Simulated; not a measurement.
Run report: LaCoPO, geometry relaxation (part 1 of 2)

The run: geometry relaxation of LaCoPO (P4/nmm, 8 atoms in the cell). Method and program: DFT PBE, scalar-relativistic, plane waves, PAW, spin-polarised.

The structure derives from a Materials Project entry. Figures and captions count atoms from 1; the log counts them from 0 in places.

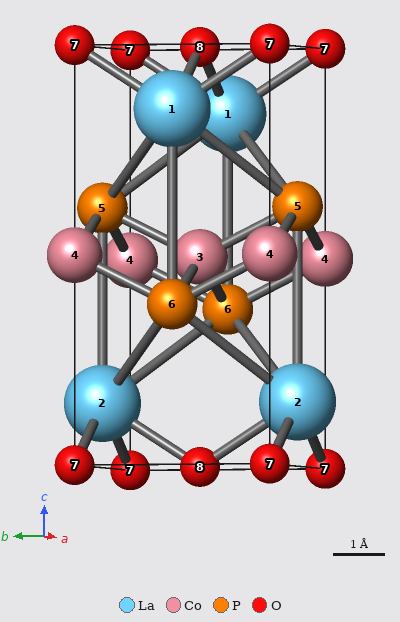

Figure 1. The input geometry (ball-and-stick view of the cell of the calculation, seen at an oblique angle; atoms are numbered from 1 in the order of the input).

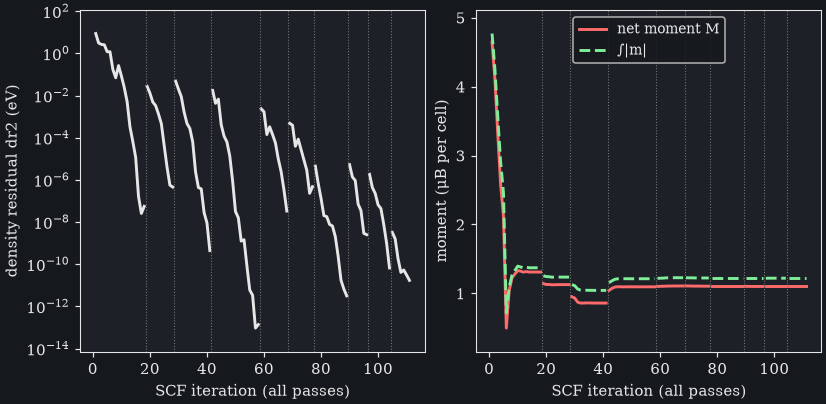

Figure 2. Convergence of the self-consistent field: density residual dr2 and magnetic moment against the SCF iteration. The dotted lines part the SCF passes of the relaxation: geometry steps, rejected trials and re-solves on a re-selected basis. The 10 passes take 7 to 18 iterations each, 111 in all. The net moment goes from 4.6 to 1.1 μB per cell, with excursions between 0.5 and 4.6 on the way.

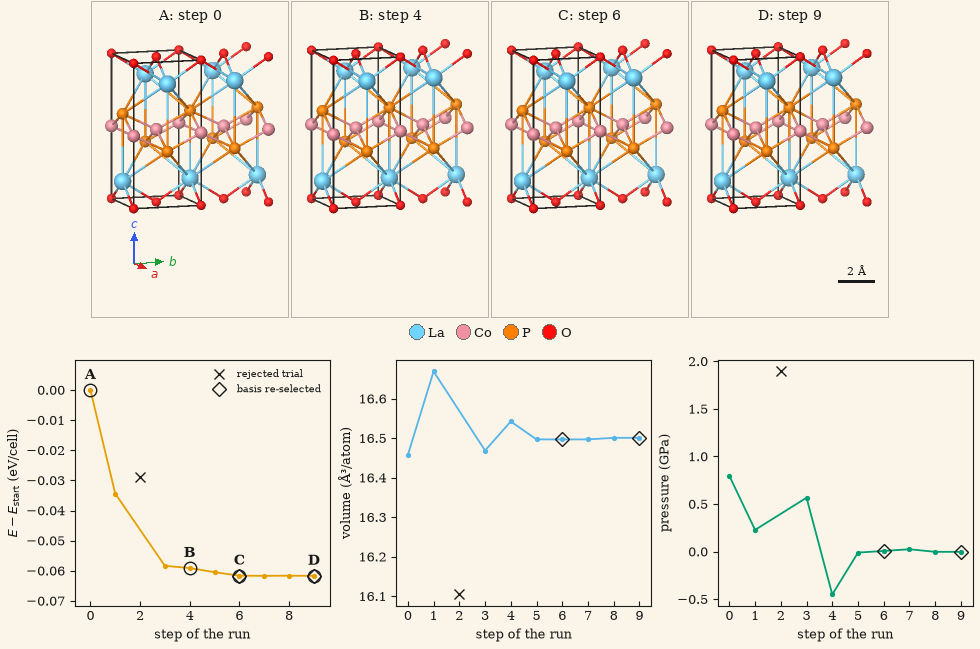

Figure 3. Frames of the relaxation (ball-and-stick view of the cell of the calculation, repeated 1 × 2 × 1, seen slightly off an axis) above the curves, on which the letters mark them (the first geometry is step 0 here and step 1 in the log).

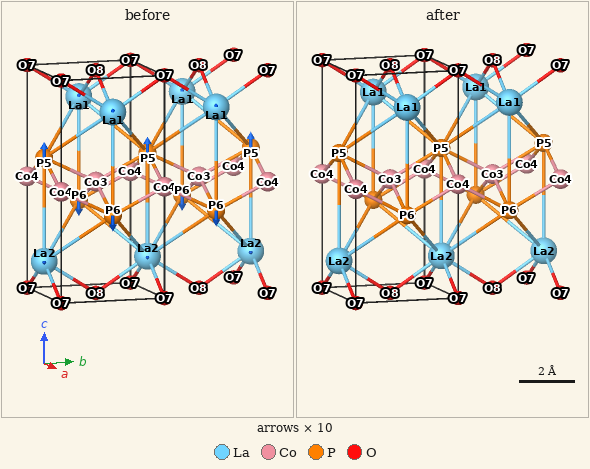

Figure 4. Before (left) and after (right) the relaxation, at one scale (ball-and-stick view of the cell of the calculation, repeated 1 × 2 × 1, seen slightly off an axis). The blue arrows give the displacements (without the part carried along by the change of the cell), magnified 10 times. The largest moves relative to the cell, 0.059 Å, are those of P5 and P6. By element the largest moves are P 0.059 Å, La 0.014 Å. Co and O stay in place. The drawn cell changes as follows: a = b 3.991 → 3.953 Å (−0.9 %), c 8.265 → 8.446 Å (+2.2 %); the volume changes by +0.3 %. Among the contacts that change: La1–P6 3.845 → 4.002 Å, La1–P5 3.396 → 3.371 Å, Co3–P5 2.223 → 2.242 Å, La1–O7 2.363 → 2.355 Å. Among the angles that change: P5–Co3–P5 127.8° → 123.7°. The space group stays P4/nmm (No. 129). Over 7 geometry steps the energy falls by 61.6 meV per cell of the calculation. The largest force component goes from 0.67 to 0.00089 eV/Å. Pressure: 0.80 GPa at the start and 0.00 GPa at the end. The line search rejected the trial step at point 2 (counted from 0) and went back. 1 further SCF at an unchanged geometry re-selected the plane-wave basis for the new cell. The energy change given includes the shifts at the re-selections in mid-walk, which come without any move. A last SCF at the same geometry on a re-selected plane-wave basis shifts the energy by next to nothing (0.0 meV per cell of the calculation). (Atoms are counted from 1 in the order of the input.)

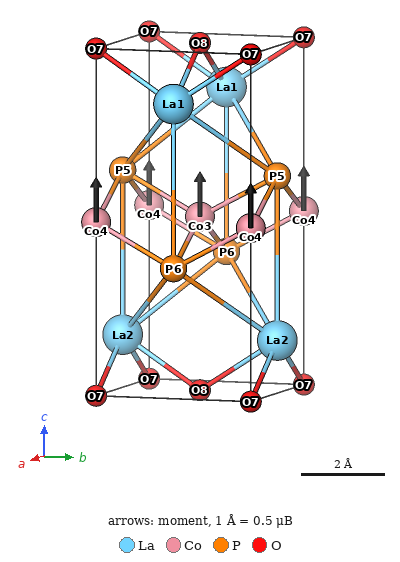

Figure 5. Magnetic moments of the sites as black arrows (ball-and-stick view of the cell of the calculation, seen slightly off an axis; atoms are numbered from 1 in the order of the input); small moments hardly show. The run is collinear, so the axis drawn is arbitrary. Site moments: Co3, Co4 (0.56 μB). They are counted near the atoms and needn't add up to the moment of the cell.

The input that produced these results follows, with the program's output.

Input:
```yaml
crystal:
  lattice:
    - [3.991256, 0.0, 0.0]
    - [0.0, 3.991256, 0.0]
    - [0.0, 0.0, 8.264926]
  atoms:
    - { symbol: La, position: [0.0, 0.5, 0.846868] }
    - { symbol: La, position: [0.5, 0.0, 0.153132] }
    - { symbol: Co, position: [0.5, 0.5, 0.5], spin: 3.0 }
    - { symbol: Co, position: [0.0, 0.0, 0.5], spin: 3.0 }
    - { symbol: P, position: [0.5, 0.0, 0.618369] }
    - { symbol: P, position: [0.0, 0.5, 0.381631] }
    - { symbol: O, position: [0.0, 0.0, 0.0] }
    - { symbol: O, position: [0.5, 0.5, 0.0] }
basis:
  ecutwfc: 420
  ecutrho_ratio: 4
kpoints:
  mp_grid: { grid: [8, 8, 4] }
hamiltonian:
  xc: pbe
  pseudopotentials: { kind: paw, frozen_core: stored }
scf:
  occupations: { method: gaussian, width: 0.05 }
output:
  forces: true
  stress: true
  eigenvalues: true
  populations: true
magnetization:
  spin_polarized: true
relax:
  f_tol: 0.01
  max_steps: 60
  cell: { stress_tol: 0.04 }
```

Run as:
```bash
dft run input.yaml --threads 2 --pin off --max-ram 5120MiB --backend cpu --events-out ev --progress --plain --runs-dir out
```

Output:
```
La: projections on atomic orbitals take those of the free atom [Kr 4d10] 4f0 5s2 5p6 5d1 6s2, of charge +0.00 (hamiltonian.pseudopotentials.projection_atoms); the dataset's partial waves leave at most 1.9e-5 of an orbital's norm unspanned inside its sphere
Engine: dft, x86_64-unknown-linux-gnu
Pseudopotentials: kind: paw
Pseudopotential: La, paw, valence charge 11, recommended cutoff 420 eV (normal), La.paw
Pseudopotential: Co, paw, valence charge 17, recommended cutoff 420 eV (normal), Co.paw
Pseudopotential: P, paw, valence charge 5, recommended cutoff 420 eV (normal), P.paw
Pseudopotential: O, paw, valence charge 6, recommended cutoff 420 eV (normal), O.paw
Functional definition: PBE
  parameter kappa = 0.804
  parameter beta = 0.06672455060314922
  exchange = pbe_x(kappa = kappa, mu = beta*pi^2/3)
  correlation = pbe_c(beta = beta)
Crystal: 8 atoms, lattice volume = 131.661 Å³
Basis set: ecut = 420 eV, 2595 PW (Γ), exchange–correlation on 54×54×120 points (8 copies of the dense FFT grid, shifted against one another)
Bands: 51, of which v1, the nominal top of the filled ones, is band 39 counted from 1 (38 counted from 0)
Symmetry: 16 space group operations
Space group: P4/nmm (ITA 129), of the structure as read, at distance tolerance 5.1e-5 Å
Magnetic group: BNS 129.411 (UNI 1071), of the structure as read, at distance tolerance 5.1e-5 Å
k-points: 45 of 256
Non-local potential: La, projectors of the file, l = 0: 3, l = 1: 2, l = 2: 2, l = 3: 3
Non-local potential: Co, projectors of the file, l = 0: 3, l = 1: 2, l = 2: 3, l = 3: 1
Non-local potential: P, projectors of the file, l = 0: 2, l = 1: 2, l = 2: 2
Non-local potential: O, projectors of the file, l = 0: 2, l = 1: 2, l = 2: 1
PAW form: soft (Blöchl's): semilocal exchange-correlation on the pseudo side does not see the compensation charge
PAW one-centre angular grid: La, 590 points (default); XC on 64 Gauss nodes
PAW one-centre angular grid: Co, 590 points (default); XC on 64 Gauss nodes
PAW one-centre angular grid: P, 110 points (default); XC on 64 Gauss nodes
PAW one-centre angular grid: O, 110 points (default); XC on 64 Gauss nodes
Initial density: superposition of atomic densities (chi_scale 0.1, normalization cell, long waves kept (reshape's long-wave potential 0.58 eV rms))
Starting moments: Σ|m| = 6 μB on 2 of 8 sites
Initial wavefunctions: pseudopotential atomic-orbital guess
Functional: x = pbe(κ = 0.804, μ = 0.2195149727645171), c = pbe(β = 0.06672455060314922)
SCF iter   1: F=—  HF=-25406.234175 eV  |F-HF|=—  |Δ(HF+E_count)|=         —  Δρ=6.02e-2 (↑6.02e-2 ↓3.68e-2)  dr2=8.70e0  dr2_m=1.27e0  M=4.645 μB ∫|m|=4.770 μB  β_m=0.30  ethr=3.10e-3  ⟨swp⟩=8.0  Hψ=20535  notcnv=0
Mixer restart at iter 1: flushing history
preconditioner: auto → Kerker (q_TF=auto, 2.500 Å⁻¹)  [metal: Δε(μ)=0.011 eV  Ē_g=9.297 eV  σ=0.050 eV  W_gap=0.13  n_scr=38 (ndim 8)  ℏωp=24.6 eV  f_vac=0.000  D(μ)=9.94/eV (n_scr^D=116)]
spin=Collinear: Kerker preconditioning applied to the charge; magnetization (m = ρ↑ − ρ↓) channel mixes plain (no charge-response kernel on spin).
SCF iter   2: F=—  HF=-25405.061241 eV  |F-HF|=—  |Δ(HF+E_count)|=    1.17e0  Δρ=4.34e-2 (↑3.48e-2 ↓4.34e-2)  dr2=3.12e0  dr2_m=1.59e0  M=4.105 μB ∫|m|=4.254 μB  β_m=0.47  ethr=3.10e-3  ⟨swp⟩=3.7  Hψ=8600  notcnv=0  defer=517
SCF iter   3: F=—  HF=-25406.879775 eV  |F-HF|=—  |Δ(HF+E_count)|=    1.82e0  Δρ=4.79e-2 (↑3.22e-2 ↓4.79e-2)  dr2=2.65e0  dr2_m=1.83e0  M=3.315 μB ∫|m|=3.559 μB  β_m=0.42  ethr=3.10e-3  ⟨swp⟩=2.8  Hψ=6125  notcnv=0  defer=517
SCF iter   4: F=—  HF=-25408.363051 eV  |F-HF|=—  |Δ(HF+E_count)|=    1.48e0  Δρ=4.32e-2 (↑2.54e-2 ↓4.32e-2)  dr2=2.56e0  dr2_m=1.36e0  M=2.581 μB ∫|m|=2.909 μB  β_m=0.19  ethr=3.10e-3  ⟨swp⟩=2.5  Hψ=5928  notcnv=0  defer=566
SCF iter   5: F=—  HF=-25409.211465 eV  |F-HF|=—  |Δ(HF+E_count)|=   8.48e-1  Δρ=2.70e-2 (↑2.70e-2 ↓1.59e-2)  dr2=1.20e0  dr2_m=4.80e-1  M=2.121 μB ∫|m|=2.460 μB  β_m=0.53  ethr=3.10e-3  ⟨swp⟩=3.4  Hψ=6742  notcnv=0  defer=566
SCF iter   6: F=—  HF=-25408.763292 eV  |F-HF|=—  |Δ(HF+E_count)|=   4.48e-1  Δρ=2.28e-2 (↑1.58e-2 ↓2.28e-2)  dr2=1.19e0  dr2_m=9.60e-2  M=0.497 μB ∫|m|=0.717 μB  β_m=0.76  ethr=1.53e-3  ⟨swp⟩=4.1  Hψ=8846  notcnv=0  defer=596
SCF iter   7: F=—  HF=-25409.474928 eV  |F-HF|=—  |Δ(HF+E_count)|=         —  Δρ=1.62e-2 (↑7.88e-3 ↓1.62e-2)  dr2=1.75e-1  dr2_m=1.64e-1  M=1.042 μB ∫|m|=1.093 μB  β_m=0.76  ethr=1.52e-3  ⟨swp⟩=2.9  Hψ=7300  notcnv=0  defer=590
Mixer restart at iter 7: flushing history
SCF iter   8: F=—  HF=-25409.556545 eV  |F-HF|=—  |Δ(HF+E_count)|=   8.16e-2  Δρ=1.22e-2 (↑1.22e-2 ↓5.72e-3)  dr2=6.95e-2  dr2_m=8.31e-2  M=1.228 μB ∫|m|=1.266 μB  β_m=0.88  ethr=2.24e-4  ⟨swp⟩=3.4  Hψ=9011  notcnv=0  defer=590
SCF iter   9: F=—  HF=-25409.552917 eV  |F-HF|=—  |Δ(HF+E_count)|=   3.63e-3  Δρ=1.21e-2 (↑5.45e-3 ↓1.21e-2)  dr2=2.63e-1  dr2_m=1.45e-2  M=1.281 μB ∫|m|=1.333 μB  β_m=0.83  ethr=8.91e-5  ⟨swp⟩=3.1  Hψ=9602  notcnv=0  defer=573
SCF iter  10: F=—  HF=-25409.526212 eV  |F-HF|=—  |Δ(HF+E_count)|=   2.67e-2  Δρ=7.08e-3 (↑2.59e-3 ↓7.08e-3)  dr2=8.42e-2  dr2_m=8.60e-3  M=1.333 μB ∫|m|=1.396 μB  β_m=0.66  ethr=8.91e-5  ⟨swp⟩=3.1  Hψ=9112  notcnv=0  defer=573
SCF iter  11: F=—  HF=-25409.526998 eV  |F-HF|=—  |Δ(HF+E_count)|=   7.86e-4  Δρ=3.66e-3 (↑1.12e-3 ↓3.66e-3)  dr2=2.41e-2  dr2_m=2.35e-3  M=1.323 μB ∫|m|=1.384 μB  β_m=0.83  ethr=8.91e-5  ⟨swp⟩=2.4  Hψ=6712  notcnv=0  defer=573
SCF iter  12: F=—  HF=-25409.528926 eV  |F-HF|=—  |Δ(HF+E_count)|=   1.93e-3  Δρ=8.56e-4 (↑8.56e-4 ↓6.48e-4)  dr2=5.14e-3  dr2_m=1.70e-5  M=1.309 μB ∫|m|=1.368 μB  β_m=0.78  ethr=3.09e-5  ⟨swp⟩=2.0  Hψ=5917  notcnv=0  defer=573
SCF iter  13: F=—  HF=-25409.528219 eV  |F-HF|=—  |Δ(HF+E_count)|=   7.07e-4  Δρ=6.95e-4 (↑6.55e-4 ↓6.95e-4)  dr2=3.27e-4  dr2_m=5.30e-4  M=1.317 μB ∫|m|=1.381 μB  β_m=0.89  ethr=6.59e-6  ⟨swp⟩=2.3  Hψ=6199  notcnv=0  defer=573
SCF iter  14: F=—  HF=-25409.528195 eV  |F-HF|=—  |Δ(HF+E_count)|=   2.43e-5  Δρ=8.62e-5 (↑7.21e-5 ↓8.62e-5)  dr2=6.56e-5  dr2_m=4.21e-7  M=1.310 μB ∫|m|=1.372 μB  β_m=0.85  ethr=4.19e-7  ⟨swp⟩=2.0  Hψ=6301  notcnv=0  defer=573
SCF iter  15: F=—  HF=-25409.528185 eV  |F-HF|=—  |Δ(HF+E_count)|=   9.63e-6  Δρ=8.31e-5 (↑1.93e-5 ↓8.31e-5)  dr2=1.17e-5  dr2_m=1.49e-6  M=1.310 μB ∫|m|=1.372 μB  β_m=0.92  ethr=8.41e-8  ⟨swp⟩=2.0  Hψ=7086  notcnv=0  defer=573
SCF iter  16: F=—  HF=-25409.528184 eV  |F-HF|=—  |Δ(HF+E_count)|=   5.79e-7  Δρ=1.11e-5 (↑8.55e-6 ↓1.11e-5)  dr2=1.62e-7  dr2_m=8.41e-8  M=1.310 μB ∫|m|=1.372 μB  β_m=0.96  ethr=1.50e-8  ⟨swp⟩=2.0  Hψ=5540  notcnv=0  defer=573
SCF iter  17: F=—  HF=-25409.528184 eV  |F-HF|=—  |Δ(HF+E_count)|=   7.19e-8  Δρ=1.96e-6 (↑1.96e-6 ↓1.65e-6)  dr2=2.56e-8  dr2_m=6.61e-10  M=1.310 μB ∫|m|=1.372 μB  β_m=0.98  ethr=2.08e-10  ⟨swp⟩=2.0  Hψ=7868  notcnv=0  defer=573
SCF iter  18: F=-25409.528184 eV  HF=-25409.528185 eV  |F-HF|=4.76e-8  |Δ(HF+E_count)|=   1.19e-8  Δρ=3.62e-6 (↑2.96e-6 ↓3.62e-6)  dr2=5.54e-8  dr2_m=2.29e-10  M=1.310 μB ∫|m|=1.372 μB  ethr=3.28e-11  ⟨swp⟩=13.9  Hψ=26321  notcnv=0
SCF 1 converged in 18 iterations: F = -25409.528184 eV  dr2 = 5.54e-8
  greatest PAW one-centre occupation: 1.001 electrons in one spin orbital (limit 2), on the Co atom at site 3 (counted from 0), in its partial waves of l = 1
relax step   1: F+E_penalty+E_count = -25409.52818446 eV  Δ(F+E_penalty+E_count) = +0.000e0 eV  max|allowed force component| = 6.747e-1 eV/Å  Δτ_max = 0.0000 Å  P = +0.796 GPa  Ω = 131.661 Å³  (18 SCF iters, dr2 threshold 1.00e-7 eV, accepted)
Crystal: 8 atoms, lattice volume = 133.351 Å³
Basis set: ecut = 420 eV, 2629 PW (Γ), exchange–correlation on 54×54×120 points (8 copies of the dense FFT grid, shifted against one another)
Initial density: handed on by an earlier stage of this run
Starting moments: Σ|m| = 6 μB on 2 of 8 sites; this step starts from the density that it was given
Initial wavefunctions: those handed on with the density
iter 1 solved again at ethr=3.42e-5 eV; its pass at ethr=3.10e-3 eV (dr2=2.67e-2 eV) is discarded
SCF iter   1: F=—  HF=-25409.558339 eV  |F-HF|=—  |Δ(HF+E_count)|=         —  Δρ=6.49e-3 (↑3.45e-3 ↓6.49e-3)  dr2=2.75e-2  dr2_m=2.46e-2  M=1.142 μB ∫|m|=1.257 μB  β_m=0.65  ethr=3.42e-5  ⟨swp⟩=2.5  Hψ=31875  notcnv=0
preconditioner: auto → Kerker (q_TF=auto, 2.254 Å⁻¹)  [metal: Δε(μ)=0.031 eV  Ē_g=9.588 eV  σ=0.050 eV  W_gap=0.32  n_scr=30 (ndim 8)  ℏωp=24.5 eV  f_vac=0.000  D(μ)=2.42/eV (n_scr^D=16)]
spin=Collinear: Kerker preconditioning applied to the charge; magnetization (m = ρ↑ − ρ↓) channel mixes plain (no charge-response kernel on spin).
SCF iter   2: F=—  HF=-25409.555988 eV  |F-HF|=—  |Δ(HF+E_count)|=   2.35e-3  Δρ=3.24e-3 (↑3.24e-3 ↓2.16e-3)  dr2=1.30e-2  dr2_m=5.22e-3  M=1.130 μB ∫|m|=1.244 μB  β_m=0.59  ethr=3.42e-5  ⟨swp⟩=2.6  Hψ=8146  notcnv=0
SCF iter   3: F=—  HF=-25409.563421 eV  |F-HF|=—  |Δ(HF+E_count)|=   7.43e-3  Δρ=1.68e-3 (↑7.20e-4 ↓1.68e-3)  dr2=4.93e-3  dr2_m=1.08e-3  M=1.130 μB ∫|m|=1.242 μB  β_m=0.63  ethr=1.66e-5  ⟨swp⟩=2.7  Hψ=9164  notcnv=0  defer=4
SCF iter   4: F=—  HF=-25409.562598 eV  |F-HF|=—  |Δ(HF+E_count)|=   8.22e-4  Δρ=5.69e-4 (↑5.69e-4 ↓4.37e-4)  dr2=3.32e-3  dr2_m=1.10e-5  M=1.125 μB ∫|m|=1.236 μB  β_m=0.73  ethr=6.32e-6  ⟨swp⟩=2.0  Hψ=7136  notcnv=0  defer=3
SCF iter   5: F=—  HF=-25409.562900 eV  |F-HF|=—  |Δ(HF+E_count)|=   3.02e-4  Δρ=2.80e-4 (↑2.58e-4 ↓2.80e-4)  dr2=1.33e-3  dr2_m=3.49e-6  M=1.126 μB ∫|m|=1.236 μB  β_m=0.80  ethr=4.25e-6  ⟨swp⟩=2.0  Hψ=5952  notcnv=0  defer=4
SCF iter   6: F=—  HF=-25409.562518 eV  |F-HF|=—  |Δ(HF+E_count)|=   3.82e-4  Δρ=2.75e-4 (↑2.75e-4 ↓2.07e-4)  dr2=4.65e-4  dr2_m=2.10e-6  M=1.127 μB ∫|m|=1.237 μB  β_m=0.90  ethr=1.71e-6  ⟨swp⟩=2.0  Hψ=6465  notcnv=0  defer=9
SCF iter   7: F=—  HF=-25409.562588 eV  |F-HF|=—  |Δ(HF+E_count)|=   6.98e-5  Δρ=4.64e-5 (↑3.92e-5 ↓4.64e-5)  dr2=4.20e-5  dr2_m=2.11e-7  M=1.128 μB ∫|m|=1.237 μB  β_m=0.95  ethr=5.96e-7  ⟨swp⟩=2.0  Hψ=6352  notcnv=0  defer=8
SCF iter   8: F=—  HF=-25409.562586 eV  |F-HF|=—  |Δ(HF+E_count)|=   1.91e-6  Δρ=2.19e-5 (↑2.16e-5 ↓2.19e-5)  dr2=3.99e-6  dr2_m=4.41e-9  M=1.128 μB ∫|m|=1.237 μB  β_m=0.98  ethr=5.38e-8  ⟨swp⟩=2.1  Hψ=7569  notcnv=0  defer=9
SCF iter   9: F=—  HF=-25409.562587 eV  |F-HF|=—  |Δ(HF+E_count)|=   3.63e-7  Δρ=1.28e-5 (↑1.04e-5 ↓1.28e-5)  dr2=5.62e-7  dr2_m=2.54e-9  M=1.128 μB ∫|m|=1.237 μB  β_m=0.99  ethr=5.12e-9  ⟨swp⟩=2.0  Hψ=7378  notcnv=0  defer=8
SCF iter  10: F=-25409.562586 eV  HF=-25409.562587 eV  |F-HF|=4.08e-7  |Δ(HF+E_count)|=   6.65e-8  Δρ=8.91e-6 (↑8.49e-6 ↓8.91e-6)  dr2=4.56e-7  dr2_m=1.07e-9  M=1.128 μB ∫|m|=1.237 μB  ethr=7.20e-10  ⟨swp⟩=10.6  Hψ=25657  notcnv=0
SCF 2 converged in 10 iterations: F = -25409.562586 eV  dr2 = 4.56e-7
relax step   2: F+E_penalty+E_count = -25409.56258617 eV  Δ(F+E_penalty+E_count) = -3.440e-2 eV  max|allowed force component| = 5.171e-1 eV/Å  Δτ_max = 0.0413 Å  P = +0.229 GPa  Ω = 133.351 Å³  energy of the carried Pulay correction = -2.155e-3 eV  (10 SCF iters, dr2 threshold 8.00e-7 eV, accepted)
[... from here on the SCF iterations and repeated set-up lines of each step are left out, up to the last step ...]
SCF 3 converged in 13 iterations: F = -25409.557067 eV  dr2 = 4.45e-10
relax step   3: F+E_penalty+E_count = -25409.55706654 eV  Δ(F+E_penalty+E_count) = +5.520e-3 eV  max|allowed force component| = 2.632e-1 eV/Å  Δτ_max = 0.0638 Å  P = +1.893 GPa  Ω = 128.836 Å³  energy of the carried Pulay correction = +3.666e-3 eV  (13 SCF iters, dr2 threshold 8.00e-7 eV, rejected (line search))
SCF 4 converged in 17 iterations: F = -25409.586547 eV  dr2 = 1.36e-13
relax step   4: F+E_penalty+E_count = -25409.58654701 eV  Δ(F+E_penalty+E_count) = -2.396e-2 eV  max|allowed force component| = 1.293e-1 eV/Å  Δτ_max = 0.0234 Å  P = +0.567 GPa  Ω = 131.750 Å³  energy of the carried Pulay correction = -1.141e-4 eV  (17 SCF iters, accepted)
SCF 5 converged in 10 iterations: F = -25409.587286 eV  dr2 = 3.33e-8
```

Time and hardware: the PBE cell relaxation behind this (8 atoms in its input) took 3.9 min (wall time) on 2 threads of AMD EPYC 7R43 (Zen 3), with a peak memory of 0.82 GiB. The host was shared with other jobs. The program was a development build.
